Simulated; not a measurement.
## Run report: CH$_{5}$ClInN, nudged elastic band

System: CH$_{5}$ClInN.
Method: RKS PBE0-D4/def2-SVP.

Figures and captions count atoms from 1; the log counts them from 0 in places.

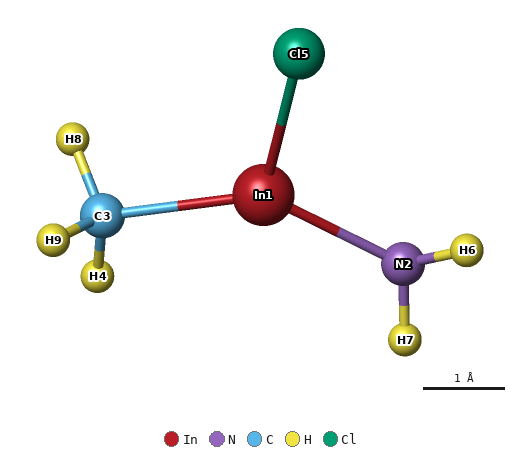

Figure 1. The starting structure (ball-and-stick view, seen at a tilt; atoms are numbered from 1 in the order of the input). Sticks mark near contacts. Bond lengths as drawn: Cl–In 2.35 Å, C–H 1.09 Å, C–In 2.13 Å, H–N 1.01 Å and In–N 2.00 Å.

**Input file**
```yaml
crystal:
  periodic: [false, false, false]
  atoms:
    - {symbol: In, position_ang: [-0.091360, 0.269138, 0.429609]}
    - {symbol: N, position_ang: [1.839065, 0.458408, 0.930778]}
    - {symbol: C, position_ang: [-1.094108, -0.558934, -1.252116]}
    - {symbol: H, position_ang: [-0.382809, -0.939061, -1.984109]}
    - {symbol: Cl, position_ang: [-1.393294, 1.398307, 2.030227]}
    - {symbol: H, position_ang: [2.049085, 0.721283, 1.881875]}
    - {symbol: H, position_ang: [2.525980, -0.193725, 0.585517]}
    - {symbol: H, position_ang: [-1.712774, 0.214739, -1.706619]}
    - {symbol: H, position_ang: [-1.739885, -1.370054, -0.915260]}
basis:
  gaussian: {orbitals: def2-SVP}
hamiltonian: {xc: pbe0, dispersion: d4}
neb:
  images: 5
  climbing: true
  max_iterations: 40
  initial_path: idpp
  final_atoms:
    - {symbol: In, position_ang: [-0.962604, 0.198414, 0.474832]}
    - {symbol: N, position_ang: [1.424362, -0.045939, 0.493902]}
    - {symbol: C, position_ang: [-1.488337, -0.235238, -1.427955]}
    - {symbol: H, position_ang: [1.788419, 0.088970, -0.442876]}
    - {symbol: Cl, position_ang: [-0.739162, 1.717668, 2.255630]}
    - {symbol: H, position_ang: [1.782238, 0.690311, 1.093713]}
    - {symbol: H, position_ang: [1.768764, -0.933041, 0.841953]}
    - {symbol: H, position_ang: [-2.571107, -0.312970, -1.553550]}
    - {symbol: H, position_ang: [-1.002673, -1.168077, -1.735751]}
```

Machine: 4 threads of Arm Neoverse V2, 23 GiB of memory available, shared host.

Command:
```bash
dft run in.yaml --threads 4 --pin off --events-out ev --progress --plain --max-ram 9574MiB
```

**Output**
```
Functional definition: PBE0
  name "PBE0"
  cite "Adamo & Barone, J. Chem. Phys. 110, 6158 (1999) doi:10.1063/1.478522"
  cite "Perdew, Burke & Ernzerhof, Phys. Rev. Lett. 77, 3865 (1996) doi:10.1103/PhysRevLett.77.3865"
  parent pbe
  parameter a = 0.25
  parameter kappa = 0.804
  parameter beta = 0.06672455060314922
  exchange = (1 - a)*pbe_x(kappa = kappa, mu = beta*pi^2/3) + a*exact_x
  correlation = pbe_c(beta = beta)
1132 factors; integrals over basis functions are off by at most 3.3e-4 eV
mean field evaluation 1: about -20282.8242 eV, gradient 6.8e1 eV
mean field evaluation 2: about -20259.3414 eV, gradient 1.1e2 eV
mean field evaluation 4: about -20293.2750 eV, gradient 7.0e0 eV
mean field evaluation 8: about -20293.4272 eV, gradient 3.8e-1 eV
mean field evaluation 16: about -20293.4276 eV, gradient 5.5e-5 eV
mean field -20293.42763672 eV, -745.7697102701 hartree, gradient 5.5e-5 eV, S^2 0.000000; 0 other end points of the search recorded, 0 dependent functions left out
the calculation of the forces begins
reference -20293.42767226 eV, -745.7697115763 hartree; 28, 28 occupied and 69, 69 virtual orbitals, 1132 factors
1130 factors; integrals over basis functions are off by at most 1.3e-3 eV
mean field evaluation 32: about -20291.6909 eV, gradient 3.5e-4 eV
mean field -20291.69092733 eV, -745.7058873772 hartree, gradient 3.1e-5 eV, S^2 0.000000; 0 other end points of the search recorded, 0 dependent functions left out
[... from here on the field's lines of each further geometry are left out, up to the last ...]
WARN: NEB end point (image 0): max|allowed force component| = 2.785e-1 eV/Å (the criterion of neb.relax_end_points is 1.000e-2). That is over neb.f_tol: it is no minimum, so the barrier can be far off. Relax it first
WARN: NEB end point (image 6): max|allowed force component| = 3.164e-1 eV/Å (the criterion of neb.relax_end_points is 1.000e-2). That is over neb.f_tol: it is no minimum, so the barrier can be far off. Relax it first
NEB iter   1: max|band force component| = 4.177e0 eV/Å  barrier→ = 6.0763 eV  barrier← = 4.3481 eV  Δτ_max = 0.2000 Å  (202 SCF iters)
NEB iter   2: max|band force component| = 3.001e0 eV/Å  barrier→ = 4.9325 eV  barrier← = 3.2043 eV  Δτ_max = 0.2000 Å  (157 SCF iters)
NEB iter   3: max|band force component| = 6.678e0 eV/Å  barrier→ = 4.2372 eV  barrier← = 2.5090 eV  Δτ_max = 0.1011 Å  (153 SCF iters)
NEB iter   4: max|band force component| = 2.532e0 eV/Å  barrier→ = 3.6514 eV  barrier← = 1.9232 eV  Δτ_max = 0.2000 Å  (152 SCF iters)
NEB iter   5: max|band force component| = 2.173e0 eV/Å  barrier→ = 2.8194 eV  barrier← = 1.0912 eV  Δτ_max = 0.1999 Å  (149 SCF iters)
NEB iter   6: max|band force component| = 4.747e0 eV/Å  barrier→ = 2.7223 eV  barrier← = 0.9942 eV  Δτ_max = 0.0998 Å  (151 SCF iters)
NEB iter   7: max|band force component| = 1.088e0 eV/Å  barrier→ = 2.3527 eV  barrier← = 0.6245 eV  Δτ_max = 0.1982 Å  (154 SCF iters)
NEB iter   8: max|band force component| = 8.947e-1 eV/Å  barrier→ = 2.1578 eV  barrier← = 0.4296 eV  Δτ_max = 0.2000 Å  (150 SCF iters)
NEB iter   9: max|band force component| = 1.011e0 eV/Å  barrier→ = 2.2063 eV  barrier← = 0.4781 eV  Δτ_max = 0.0981 Å  (151 SCF iters)
NEB iter  10: max|band force component| = 6.738e-1 eV/Å  barrier→ = 2.0722 eV  barrier← = 0.3440 eV  Δτ_max = 0.0979 Å  (156 SCF iters)
NEB iter  11: max|band force component| = 2.017e-1 eV/Å  barrier→ = 2.0339 eV  barrier← = 0.3057 eV  CI = image 4  Δτ_max = 0.0991 Å  (153 SCF iters)
NEB iter  12: max|band force component| = 5.234e-1 eV/Å  barrier→ = 2.0616 eV  barrier← = 0.3334 eV  CI = image 4  Δτ_max = 0.0496 Å  (155 SCF iters)
NEB iter  13: max|band force component| = 6.074e-1 eV/Å  barrier→ = 2.0809 eV  barrier← = 0.3527 eV  CI = image 4  Δτ_max = 0.0993 Å  (153 SCF iters)
NEB iter  14: max|band force component| = 8.248e-1 eV/Å  barrier→ = 2.1431 eV  barrier← = 0.4149 eV  CI = image 4  Δτ_max = 0.1323 Å  (154 SCF iters)
NEB iter  15: max|band force component| = 7.586e-1 eV/Å  barrier→ = 2.3203 eV  barrier← = 0.5921 eV  CI = image 4  Δτ_max = 0.1942 Å  (153 SCF iters)
NEB iter  16: max|band force component| = 7.460e-1 eV/Å  barrier→ = 2.3753 eV  barrier← = 0.6472 eV  CI = image 4  Δτ_max = 0.1003 Å  (152 SCF iters)
NEB iter  17: max|band force component| = 5.918e-1 eV/Å  barrier→ = 2.4123 eV  barrier← = 0.6841 eV  CI = image 4  Δτ_max = 0.1195 Å  (148 SCF iters)
NEB iter  18: max|band force component| = 2.168e-1 eV/Å  barrier→ = 2.3921 eV  barrier← = 0.6639 eV  CI = image 4  Δτ_max = 0.0627 Å  (150 SCF iters)
NEB iter  19: max|band force component| = 1.671e-1 eV/Å  barrier→ = 2.3840 eV  barrier← = 0.6558 eV  CI = image 4  Δτ_max = 0.0556 Å  (153 SCF iters)
NEB iter  20: max|band force component| = 1.470e-1 eV/Å  barrier→ = 2.3776 eV  barrier← = 0.6495 eV  CI = image 4  Δτ_max = 0.0949 Å  (153 SCF iters)
NEB iter  21: max|band force component| = 1.020e-1 eV/Å  barrier→ = 2.3767 eV  barrier← = 0.6485 eV  CI = image 4  Δτ_max = 0.0627 Å  (153 SCF iters)
NEB iter  22: max|band force component| = 9.982e-2 eV/Å  barrier→ = 2.3752 eV  barrier← = 0.6470 eV  CI = image 4  Δτ_max = 0.0795 Å  (155 SCF iters)
NEB iter  23: max|band force component| = 7.401e-2 eV/Å  barrier→ = 2.3742 eV  barrier← = 0.6460 eV  CI = image 4  Δτ_max = 0.1025 Å  (155 SCF iters)
NEB iter  24: max|band force component| = 5.587e-2 eV/Å  barrier→ = 2.3736 eV  barrier← = 0.6454 eV  CI = image 4  Δτ_max = 0.1309 Å  (153 SCF iters)
NEB iter  25: max|band force component| = 9.488e-2 eV/Å  barrier→ = 2.3736 eV  barrier← = 0.6454 eV  CI = image 4  Δτ_max = 0.0658 Å  (153 SCF iters)
NEB iter  26: max|band force component| = 6.008e-2 eV/Å  barrier→ = 2.3737 eV  barrier← = 0.6455 eV  CI = image 4  Δτ_max = 0.0657 Å  (151 SCF iters)
NEB iter  27: max|band force component| = 6.753e-2 eV/Å  barrier→ = 2.3734 eV  barrier← = 0.6452 eV  CI = image 4  Δτ_max = 0.0276 Å  (142 SCF iters)
the calculation of the forces begins
reference -20291.11471320 eV, -745.6847118986 hartree; 28, 28 occupied and 69, 69 virtual orbitals, 1132 factors
these checks for a lower state are left out or cut short: stability, starts, cluster_reference, orbital_swaps, neighbouring_geometries, increment
1132 factors; integrals over basis functions are off by at most 8.7e-4 eV
mean field -20290.93700830 eV, -745.6781813639 hartree, gradient 2.5e-6 eV, S^2 0.000000; 0 other end points of the search recorded, 0 dependent functions left out
the calculation of the forces begins
reference -20290.93704257 eV, -745.6781826234 hartree; 28, 28 occupied and 69, 69 virtual orbitals, 1132 factors
NEB iter  28: max|band force component| = 1.566e-2 eV/Å  barrier→ = 2.3734 eV  barrier← = 0.6452 eV  CI = image 4  CI's point: of a kind that is not told: the force calls were inconclusive, a negative curvature could not be distinguished from the path's own, the only one lies far off the path, or fixed occupations may fill a level only in part  Δτ_max = 0.0000 Å  (1350 SCF iters)
```

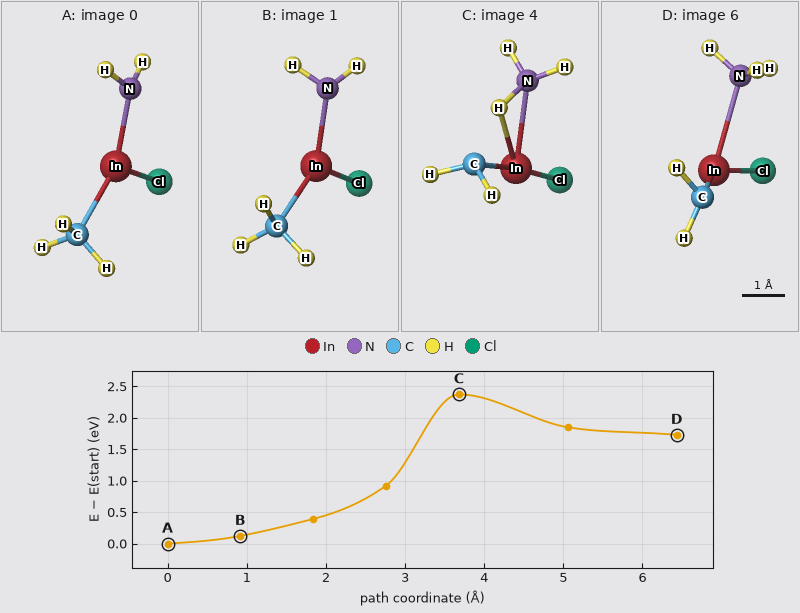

Figure 2. Images of the last band (counted from 0; ball-and-stick, seen at a tilt) above the energy along the path; the line is a cubic interpolation that uses the forces. The highest image is number 4, 2.373 eV above the start and 0.645 eV above the end (the climbing image); the end lies 1.728 eV above the start. The path is 6.43 Å long. The band converged in 28 iterations. The end points carry forces over 0.1 eV/Å, so they aren't fully relaxed minima and the barriers are approximate.

```
Total energy: -20291.19917972 eV, -745.6878159859 hartree
Atom 0 at    -0.812179     0.565596     0.787449 Å, force    -0.004772     0.000102     0.003708 eV/Å
Atom 1 at     1.285480    -0.180272     0.296187 Å, force     0.000456     0.001650    -0.001310 eV/Å
Atom 2 at    -0.919558    -0.311776    -1.162053 Å, force     0.001867     0.001530     0.002544 eV/Å
Atom 3 at     0.516912    -0.442469    -0.677554 Å, force     0.005944    -0.003839    -0.005591 eV/Å
Atom 4 at    -0.878775     1.567552     2.914261 Å, force     0.000143     0.000655     0.000427 eV/Å
Atom 5 at     2.049969     0.467501     0.098822 Å, force    -0.001804     0.000508    -0.000569 eV/Å
Atom 6 at     1.694039    -0.984976     0.774183 Å, force    -0.002949    -0.001040    -0.000224 eV/Å
Atom 7 at    -1.273293     0.450219    -1.881901 Å, force     0.000893    -0.000482    -0.000687 eV/Å
Atom 8 at    -1.662695    -1.131274    -1.149494 Å, force     0.000222     0.000915     0.001702 eV/Å
Dipole moment:     0.229253    -0.116659    -0.130844 e Å
```

**The last band as extended XYZ (Å, eV, eV/Å)**
```
9
Properties=species:S:1:pos:R:3:forces:R:3 image=0 energy=-20293.57255
In   -0.0914    0.2691    0.4296   -0.0230  -0.0693  -0.1157
N     1.8391    0.4584    0.9308   -0.0680   0.0875  -0.1184
C    -1.0941   -0.5589   -1.2521    0.0907   0.0531   0.1166
H    -0.3828   -0.9391   -1.9841    0.1991  -0.1094  -0.2152
Cl   -1.3933    1.3983    2.0302   -0.1618   0.1322   0.1907
H     2.0491    0.7213    1.8819    0.0880   0.0919   0.2785
H     2.5260   -0.1937    0.5855    0.2263  -0.1777  -0.1033
H    -1.7128    0.2147   -1.7066   -0.1720   0.2232  -0.1350
H    -1.7399   -1.3701   -0.9153   -0.1793  -0.2317   0.1018
9
Properties=species:S:1:pos:R:3:forces:R:3 image=1 energy=-20293.44953
In   -0.2030    0.2725    0.5582    0.0509  -0.0109  -0.0318
N     1.8293    0.2757    0.7366    0.0287   0.0457   0.0450
C    -1.0866   -0.4524   -1.2479   -0.0165  -0.0098  -0.0056
H    -0.2515   -0.8347   -1.8509   -0.0553  -0.0394  -0.0616
Cl   -1.3565    1.3462    2.3299   -0.0010   0.0214  -0.0723
H     2.2107    0.9017    1.4398   -0.0043  -0.0039   0.1765
H     2.2461   -0.6411    0.8878    0.0565  -0.0025  -0.0981
H    -1.5671    0.3800   -1.7809   -0.0272  -0.0028   0.0213
H    -1.8216   -1.2478   -1.0728   -0.0319   0.0022   0.0265
9
Properties=species:S:1:pos:R:3:forces:R:3 image=2 energy=-20293.17942
In   -0.3356    0.3428    0.6590    0.1067  -0.0438  -0.0472
N     1.6985   -0.0101    0.6124    0.0931   0.0325   0.0429
C    -1.0408   -0.3425   -1.2381   -0.0478  -0.0007  -0.0209
H    -0.0819   -0.6998   -1.6393   -0.1005  -0.0647  -0.1735
Cl   -1.3067    1.3618    2.5629   -0.0194  -0.0216  -0.1005
H     2.2676    0.8006    0.8485    0.0690   0.0425   0.1684
H     1.9904   -0.7543    1.2457    0.0636   0.0150   0.0724
H    -1.4291    0.4676   -1.8683   -0.0798   0.0190   0.0298
H    -1.7625   -1.1661   -1.1830   -0.0848   0.0218   0.0287
9
Properties=species:S:1:pos:R:3:forces:R:3 image=3 energy=-20292.65068
In   -0.5352    0.4724    0.7808    0.3365  -0.0741   0.0158
N     1.4403   -0.1361    0.4740    0.1666   0.0147   0.1357
C    -0.9655   -0.2880   -1.1755   -0.1022   0.0385   0.0294
H     0.1095   -0.5626   -1.2173   -0.4718  -0.1429  -0.5805
Cl   -1.1275    1.5092    2.8084   -0.1069  -0.0129  -0.0858
H     2.1587    0.5792    0.3991    0.1359   0.0734   0.2290
H     1.8102   -0.8861    1.0520    0.1338   0.0708   0.2331
H    -1.2528    0.4657   -1.9180   -0.0429   0.0281   0.0055
H    -1.6378   -1.1536   -1.2035   -0.0490   0.0044   0.0178
9
Properties=species:S:1:pos:R:3:forces:R:3 image=4 energy=-20291.19915
In   -0.8122    0.5656    0.7874   -0.0048   0.0001   0.0037
N     1.2855   -0.1803    0.2962    0.0005   0.0016  -0.0013
C    -0.9196   -0.3118   -1.1621    0.0019   0.0015   0.0025
H     0.5169   -0.4425   -0.6776    0.0059  -0.0038  -0.0056
Cl   -0.8788    1.5676    2.9143    0.0001   0.0007   0.0004
H     2.0500    0.4675    0.0988   -0.0018   0.0005  -0.0006
H     1.6940   -0.9850    0.7742   -0.0029  -0.0010  -0.0002
H    -1.2733    0.4502   -1.8819    0.0009  -0.0005  -0.0007
H    -1.6627   -1.1313   -1.1495    0.0002   0.0009   0.0017
9
Properties=species:S:1:pos:R:3:forces:R:3 image=5 energy=-20291.72202
In   -0.9593    0.4440    0.7137   -0.0329  -0.0161  -0.0125
N     1.3057   -0.3326    0.3750    0.0011  -0.0249   0.0178
C    -1.1985    0.0417   -1.2900   -0.0392   0.0523  -0.0219
H     1.0892   -0.5146   -0.6113    0.1051  -0.0131   0.0061
Cl   -0.5686    1.6954    2.6838    0.0416   0.0274  -0.0450
H     1.9911    0.4223    0.3959   -0.0127  -0.0032   0.0532
H     1.7304   -1.1535    0.8024    0.0048  -0.0236   0.0138
H    -2.1342    0.4609   -1.6922   -0.1418  -0.0035   0.0299
H    -1.2560   -1.0635   -1.3775    0.0741   0.0047  -0.0415
9
Properties=species:S:1:pos:R:3:forces:R:3 image=6 energy=-20291.84437
In   -0.8726    0.3083    0.5788   -0.0707  -0.2282  -0.1092
N     1.4463   -0.2605    0.3396   -0.2845   0.0418   0.0253
C    -1.6427    0.0294   -1.2689    0.1509   0.2099   0.0129
H     1.7295   -0.1380   -0.6264    0.0921   0.0342  -0.2423
Cl   -0.2603    1.7080    2.3664    0.1032   0.2289   0.2475
H     1.9623    0.3946    0.9179    0.1417   0.1709   0.1463
H     1.6962   -1.1999    0.6254    0.0818  -0.2450   0.0740
H    -2.7328    0.1056   -1.2817   -0.3164   0.0479  -0.0224
H    -1.3261   -0.9475   -1.6512    0.1019  -0.2603  -0.1321
```

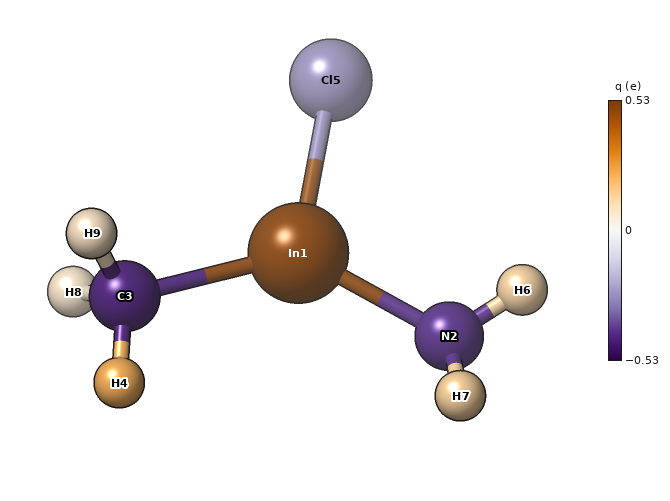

Figure 3. Mulliken charges, as the colour of each atom (ball-and-stick view, seen at a tilt; atoms are numbered from 1 in the order of the input). By element: In +0.50, N −0.41, C −0.44, H +0.08 to +0.23 and Cl −0.29 e.

**Key numbers**

```json
{"quantity": "outcome", "value": "converged"}
{"quantity": "barrier, forward", "value": "2.373 eV"}
{"quantity": "barrier, backward", "value": "0.645 eV"}
{"quantity": "dipole moment (one image of the band)", "value": "1.39 D"}
{"quantity": "wall time", "value": "3.9 min (CPU time 14 min)"}
{"quantity": "peak memory", "value": "0.46 GiB"}
```
